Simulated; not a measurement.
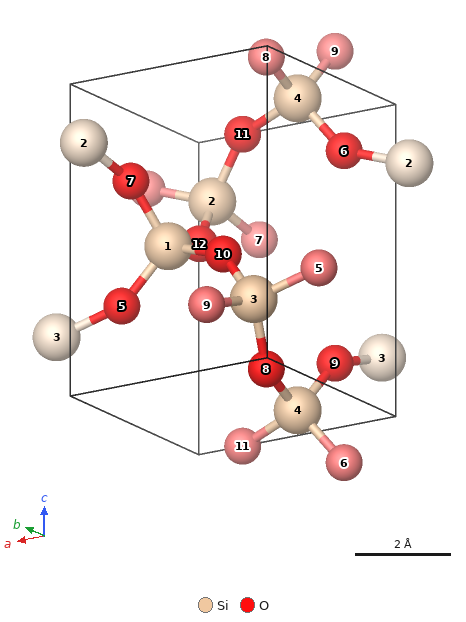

**Figure 1.** The input geometry (ball-and-stick view of the cell of the calculation, seen at an oblique angle; neighbours outside the cell are drawn fainter; atoms are numbered from 1 in the order of the input). Near neighbours in the crystal (not all of them lie inside the picture): Si has 4 O at 1.61 Å; O has 2 Si at 1.61 Å.

Geometry relaxation of SiO2 (part 1 of 2)

SiO2 (12 atoms in the cell), computed with DFT PBE, scalar-relativistic, plane waves, PAW, no spin polarisation.

The structure derives from a Materials Project entry. It belongs to a series of runs on one base structure; here: structure listed in a database for this formula (P4_12_12, No. 92). Figures and captions count atoms from 1; the log counts them from 0 in places.

The program's output
```
Engine: dft, x86_64-unknown-linux-gnu
Pseudopotentials: kind: paw
Pseudopotential: Si, paw, valence charge 4, recommended cutoff 420 eV (normal), Si.paw
Pseudopotential: O, paw, valence charge 6, recommended cutoff 420 eV (normal), O.paw
Functional definition: PBE
  parameter kappa = 0.804
  parameter beta = 0.06672455060314922
  exchange = pbe_x(kappa = kappa, mu = beta*pi^2/3)
  correlation = pbe_c(beta = beta)
Crystal: 12 atoms, lattice volume = 172.839 Å³
Basis set: ecut = 420 eV, 3379 PW (Γ), exchange–correlation on 72×72×96 points (8 copies of the dense FFT grid, shifted against one another)
Bands: 44, of which v1, the nominal top of the filled ones, is band 32 counted from 1 (31 counted from 0)
Symmetry: 8 space group operations
Space group: P41212 (ITA 92), of the structure as read, at distance tolerance 5.6e-5 Å
k-points: 18 of 64
Non-local potential: Si, projectors of the file, l = 0: 2, l = 1: 2, l = 2: 2
Non-local potential: O, projectors of the file, l = 0: 2, l = 1: 2, l = 2: 1
PAW form: soft (Blöchl's): semilocal exchange-correlation on the pseudo side does not see the compensation charge
PAW one-centre angular grid: Si, 110 points (default); XC on 64 Gauss nodes
PAW one-centre angular grid: O, 110 points (default); XC on 64 Gauss nodes
Initial density: superposition of atomic densities (neutral atoms: chi_scale 0, normalization atom), corrected by the library's trained network
Initial wavefunctions: pseudopotential atomic-orbital guess
Functional: x = pbe(κ = 0.804, μ = 0.2195149727645171), c = pbe(β = 0.06672455060314922)
SCF iter   1: F=—  HF=-7096.294796 eV  |F-HF|=—  |Δ(HF+E_count)|=         —  Δρ=1.03e-3  dr2=5.43e-4  ethr=1.77e-3  ⟨swp⟩=7.1  Hψ=4222  notcnv=0  defer=16
preconditioner: auto → Resta (q_TF=auto, 2.312 Å⁻¹)  ε∞=2.8  [insulator: Δε(μ)=5.709 eV  Ē_g=16.729 eV  σ=0.100 eV  W_gap=1.00  n_scr=36 (ndim 8)  ℏωp=22.6 eV  f_vac=0.227  D(μ)=0.00/eV (n_scr^D=0)  ε∞_Penn≈2.8]
SCF iter   2: F=—  HF=-7096.297854 eV  |F-HF|=—  |Δ(HF+E_count)|=   3.06e-3  Δρ=5.34e-4  dr2=1.44e-4  ethr=8.48e-7  ⟨swp⟩=2.2  Hψ=1500  notcnv=0  defer=21
SCF iter   3: F=—  HF=-7096.298707 eV  |F-HF|=—  |Δ(HF+E_count)|=   8.53e-4  Δρ=2.13e-4  dr2=3.69e-5  ethr=2.26e-7  ⟨swp⟩=2.0  Hψ=1269  notcnv=0  defer=21
SCF iter   4: F=—  HF=-7096.299321 eV  |F-HF|=—  |Δ(HF+E_count)|=   6.14e-4  Δρ=3.93e-5  dr2=1.64e-6  ethr=5.77e-8  ⟨swp⟩=2.0  Hψ=1112  notcnv=0  defer=21
SCF iter   5: F=—  HF=-7096.299323 eV  |F-HF|=—  |Δ(HF+E_count)|=   2.24e-6  Δρ=1.30e-5  dr2=1.99e-7  ethr=2.57e-9  ⟨swp⟩=2.3  Hψ=1239  notcnv=0  defer=21
SCF iter   6: F=-7096.299324 eV  HF=-7096.299324 eV  |F-HF|=7.09e-9  |Δ(HF+E_count)|=   4.72e-7  Δρ=1.42e-6  dr2=3.49e-9  ethr=1.56e-10  ⟨swp⟩=10.6  Hψ=3818  notcnv=0
SCF 1 converged in 6 iterations: F = -7096.299324 eV  dr2 = 3.49e-9
  greatest PAW one-centre occupation: 0.862 electrons in one spin orbital (limit 2), on the O atom at site 9 (counted from 0), in its partial waves of l = 0
relax step   1: F+E_penalty+E_count = -7096.29932358 eV  Δ(F+E_penalty+E_count) = +0.000e0 eV  max|allowed force component| = 2.405e-1 eV/Å  Δτ_max = 0.0000 Å  P = +4.678 GPa  Ω = 172.839 Å³  (6 SCF iters, dr2 threshold 1.00e-7 eV, accepted)
Crystal: 12 atoms, lattice volume = 175.698 Å³
Basis set: ecut = 420 eV, 3451 PW (Γ), exchange–correlation on 72×72×96 points (8 copies of the dense FFT grid, shifted against one another)
Initial density: handed on by an earlier stage of this run
Initial wavefunctions: those handed on with the density
iter 1 solved again at ethr=2.69e-5 eV; its pass at ethr=3.10e-3 eV (dr2=1.72e-2 eV) is discarded
SCF iter   1: F=—  HF=-7096.346206 eV  |F-HF|=—  |Δ(HF+E_count)|=         —  Δρ=3.37e-3  dr2=1.72e-2  ethr=2.69e-5  ⟨swp⟩=1.6  Hψ=3555  notcnv=0
preconditioner: auto → Resta (q_TF=auto, 2.306 Å⁻¹)  ε∞=2.8  [insulator: Δε(μ)=5.597 eV  Ē_g=16.578 eV  σ=0.100 eV  W_gap=1.00  n_scr=36 (ndim 8)  ℏωp=22.4 eV  f_vac=0.238  D(μ)=0.00/eV (n_scr^D=0)  ε∞_Penn≈2.8]
SCF iter   2: F=—  HF=-7096.341409 eV  |F-HF|=—  |Δ(HF+E_count)|=   4.80e-3  Δρ=1.28e-3  dr2=1.77e-3  ethr=2.69e-5  ⟨swp⟩=2.0  Hψ=1224  notcnv=0
SCF iter   3: F=—  HF=-7096.341095 eV  |F-HF|=—  |Δ(HF+E_count)|=   3.14e-4  Δρ=5.78e-4  dr2=4.96e-4  ethr=2.76e-6  ⟨swp⟩=1.0  Hψ=792  notcnv=0
SCF iter   4: F=—  HF=-7096.341618 eV  |F-HF|=—  |Δ(HF+E_count)|=   5.23e-4  Δρ=8.12e-5  dr2=9.27e-6  ethr=7.75e-7  ⟨swp⟩=2.0  Hψ=1368  notcnv=0
SCF iter   5: F=-7096.341624 eV  HF=-7096.341624 eV  |F-HF|=9.63e-8  |Δ(HF+E_count)|=   6.64e-6  Δρ=1.69e-5  dr2=2.62e-7  ethr=1.87e-9  ⟨swp⟩=9.4  Hψ=3797  notcnv=0
SCF 2 converged in 5 iterations: F = -7096.341624 eV  dr2 = 2.62e-7
  greatest PAW one-centre occupation: 0.862 electrons in one spin orbital (limit 2), on the O atom at site 8 (counted from 0), in its partial waves of l = 0
relax step   2: F+E_penalty+E_count = -7096.34162430 eV  Δ(F+E_penalty+E_count) = -4.230e-2 eV  max|allowed force component| = 1.108e-1 eV/Å  Δτ_max = 0.0090 Å  P = +2.351 GPa  Ω = 175.698 Å³  energy of the carried Pulay correction = -9.453e-3 eV  (5 SCF iters, dr2 threshold 1.20e-6 eV, accepted)
Crystal: 12 atoms, lattice volume = 179.008 Å³
Basis set: ecut = 420 eV, 3523 PW (Γ), exchange–correlation on 72×72×96 points (8 copies of the dense FFT grid, shifted against one another)
iter 1 solved again at ethr=3.33e-5 eV; its pass at ethr=3.10e-3 eV (dr2=2.13e-2 eV) is discarded
SCF iter   1: F=—  HF=-7096.356165 eV  |F-HF|=—  |Δ(HF+E_count)|=         —  Δρ=3.82e-3  dr2=2.15e-2  ethr=3.33e-5  ⟨swp⟩=1.6  Hψ=3608  notcnv=0
preconditioner: auto → Resta (q_TF=auto, 2.298 Å⁻¹)  ε∞=2.8  [insulator: Δε(μ)=5.505 eV  Ē_g=16.442 eV  σ=0.100 eV  W_gap=1.00  n_scr=36 (ndim 8)  ℏωp=22.2 eV  f_vac=0.243  D(μ)=0.00/eV (n_scr^D=0)  ε∞_Penn≈2.8]
SCF iter   2: F=—  HF=-7096.350526 eV  |F-HF|=—  |Δ(HF+E_count)|=   5.64e-3  Δρ=1.57e-3  dr2=2.47e-3  ethr=3.33e-5  ⟨swp⟩=2.0  Hψ=1224  notcnv=0
SCF iter   3: F=—  HF=-7096.350167 eV  |F-HF|=—  |Δ(HF+E_count)|=   3.59e-4  Δρ=6.87e-4  dr2=6.52e-4  ethr=3.86e-6  ⟨swp⟩=1.0  Hψ=792  notcnv=0
SCF iter   4: F=—  HF=-7096.350722 eV  |F-HF|=—  |Δ(HF+E_count)|=   5.55e-4  Δρ=9.46e-5  dr2=1.25e-5  ethr=1.02e-6  ⟨swp⟩=2.0  Hψ=1368  notcnv=0
SCF iter   5: F=-7096.350731 eV  HF=-7096.350731 eV  |F-HF|=1.45e-7  |Δ(HF+E_count)|=   8.81e-6  Δρ=1.86e-5  dr2=3.54e-7  ethr=1.87e-9  ⟨swp⟩=10.0  Hψ=3905  notcnv=0
SCF 3 converged in 5 iterations: F = -7096.350731 eV  dr2 = 3.54e-7
  greatest PAW one-centre occupation: 0.861 electrons in one spin orbital (limit 2), on the O atom at site 11 (counted from 0), in its partial waves of l = 0
relax step   3: F+E_penalty+E_count = -7096.35073117 eV  Δ(F+E_penalty+E_count) = -9.107e-3 eV  max|allowed force component| = 2.022e-2 eV/Å  Δτ_max = 0.0127 Å  P = -0.007 GPa  Ω = 179.008 Å³  energy of the carried Pulay correction = -2.020e-2 eV  (5 SCF iters, dr2 threshold 1.20e-6 eV, accepted)
Initial wavefunctions: pseudopotential atomic-orbital guess (no wavefunctions were taken with the density)
iter 1 solved again at ethr=8.74e-8 eV; its pass at ethr=3.10e-3 eV (dr2=5.59e-5 eV) is discarded
SCF iter   1: F=—  HF=-7096.372473 eV  |F-HF|=—  |Δ(HF+E_count)|=         —  Δρ=3.45e-4  dr2=2.70e-5  ethr=8.74e-8  ⟨swp⟩=3.8  Hψ=6404  notcnv=0
preconditioner: auto → Resta (q_TF=auto, 2.298 Å⁻¹)  ε∞=2.8  [insulator: Δε(μ)=5.543 eV  Ē_g=16.475 eV  σ=0.100 eV  W_gap=1.00  n_scr=36 (ndim 8)  ℏωp=22.2 eV  f_vac=0.238  D(μ)=0.00/eV (n_scr^D=0)  ε∞_Penn≈2.8]
SCF iter   2: F=—  HF=-7096.374840 eV  |F-HF|=—  |Δ(HF+E_count)|=   2.37e-3  Δρ=1.62e-4  dr2=6.28e-6  ethr=4.22e-8  ⟨swp⟩=2.0  Hψ=1248  notcnv=0
SCF iter   3: F=—  HF=-7096.375480 eV  |F-HF|=—  |Δ(HF+E_count)|=   6.39e-4  Δρ=5.23e-5  dr2=5.46e-7  ethr=9.81e-9  ⟨swp⟩=2.6  Hψ=1421  notcnv=0
SCF iter   4: F=—  HF=-7096.375541 eV  |F-HF|=—  |Δ(HF+E_count)|=   6.12e-5  Δρ=2.37e-6  dr2=8.99e-9  ethr=8.54e-10  ⟨swp⟩=2.1  Hψ=1368  notcnv=0
SCF iter   5: F=-7096.375541 eV  HF=-7096.375541 eV  |F-HF|=9.37e-11  |Δ(HF+E_count)|=   3.79e-8  Δρ=4.09e-7  dr2=3.55e-10  ethr=1.20e-11  ⟨swp⟩=6.7  Hψ=3236  notcnv=0
SCF 4 converged in 5 iterations: F = -7096.375541 eV  dr2 = 3.55e-10
relax step   4: F+E_penalty+E_count = -7096.37554101 eV  Δ(F+E_penalty+E_count) = -2.481e-2 eV  max|allowed force component| = 2.033e-2 eV/Å  Δτ_max = 0.0000 Å  P = +0.242 GPa  Ω = 179.008 Å³  stress off target by 2.67e-1 GPa  SCF on the basis re-selected at this cell (its energy is not comparable with the rows above)  (5 SCF iters)
```

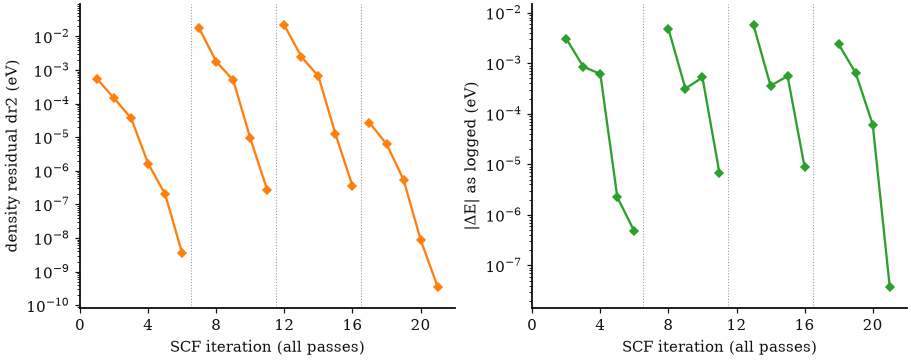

**Figure 2.** Convergence of the self-consistent field: density residual dr2 and size of the energy change against the SCF iteration. The dotted lines part the SCF passes of the relaxation: geometry steps, rejected trials and re-solves on a re-selected basis. The passes take 6, 5, 5 and 5 iterations.

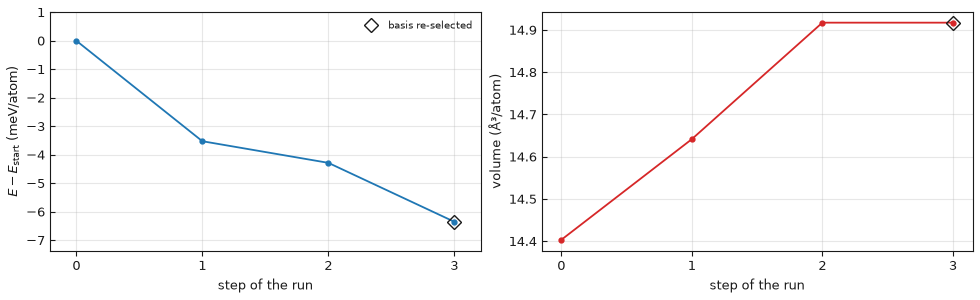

**Figure 3.** Progress of the relaxation, step by step (the first geometry is step 0 here and step 1 in the log).

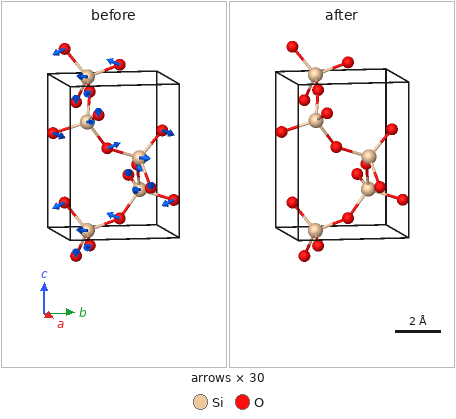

**Figure 4.** Before (left) and after (right) the relaxation, at one scale (ball-and-stick view of the cell of the calculation, with bonded neighbours outside it, seen slightly off an axis). The blue arrows give the displacements (without the part carried along by the change of the cell), magnified 30 times. After 2 geometry steps the energy has fallen by 4.3 meV per atom. The largest force component goes from 0.24 to 0.02 eV/Å. Pressure: 4.68 GPa at the start and 0.24 GPa at the end. The largest moves relative to the cell, 0.022 Å, are those of 8 atoms (O5, O6, O7, O8 and others). Largest moves by element: O 0.022 Å, Si 0.020 Å. The volume changes by +3.6 %, with a = b 4.993 → 5.047 Å (+1.1 %), c 6.934 → 7.027 Å (+1.3 %). Among the contacts that change: Si1–O10 1.611 → 1.625 Å. The space group stays P4_12_12 (No. 92). A last SCF at the same geometry on a re-selected plane-wave basis shifts the energy by −2.1 meV per atom. (Atoms are counted from 1 in the order of the input.)

```
basis re-selected at this cell: Δ(F+E_penalty+E_count) = -2.481e-2 eV, ΔP = +0.248 GPa vs the last step (what re-selecting the basis moved, of the pressure what is left beyond the Pulay correction that the steps carried, after the strain that the cell walked since its last selection, with what the two solves' SCF thresholds leave and, on support functions, any second-order correction that the steps lacked; it is no measure of the basis error at this ecutwfc). This SCF's stress stands 2.67e-1 GPa from its target on what of the cell is left free (relax.cell.stress_tol is 4.00e-1 GPa) and its largest allowed force component is 2.03e-2 eV/Å (relax.f_tol is 4.00e-2 eV/Å): within both
SCF converged after 5 iterations
Free energy (F): -7096.375541 eV
Harris-Foulkes:  -7096.375541 eV  (|F-HF|=9.37e-11)
Internal energy: -7096.375541 eV  (E = F + TS)
E sigma→0 (E₀):  -7096.375541 eV
Fermi energy:    3.850792 eV
--- Per-component energies (eV) ---
  E_band       = -370.690698
  E_kinetic    = 1605.615778
  E_local      = -4576.923392  (includes V_loc(G=0)·N_el)
  E_nonlocal   = 479.409133
  E_hartree    = 1686.727453
  E_xc         = -815.622211
  E_vxc        = -946.482636  (∫ρ·V_xc dr)
  E_paw        = -3324.433164  (= ΣΔE_a)
  E_vpaw       = -305.786413  (= ΣTr[D̂ρ^β])
  E_aug_tail   = 0.020753  (compensation charges beyond the density's cutoff)
  E_ewald      = -2151.169891
  E_smearing   = -0.000000  (= −TS)
  E_closure    = 0.000000  (closes the sum)
  Σ components = -7096.375541   (vs F -7096.375541, Δ=0.00e0)
```

The PBE cell relaxation behind this (12 atoms in its input) took 24 s on one thread of Intel Xeon 6975P-C (Granite Rapids), with a peak memory of 0.46 GiB. Command: `dft run input.yaml --threads 1 --pin off --max-ram 2560MiB --backend cpu --events-out ev --progress --plain --runs-dir out`. The host was shared with other jobs. The program was a development build.
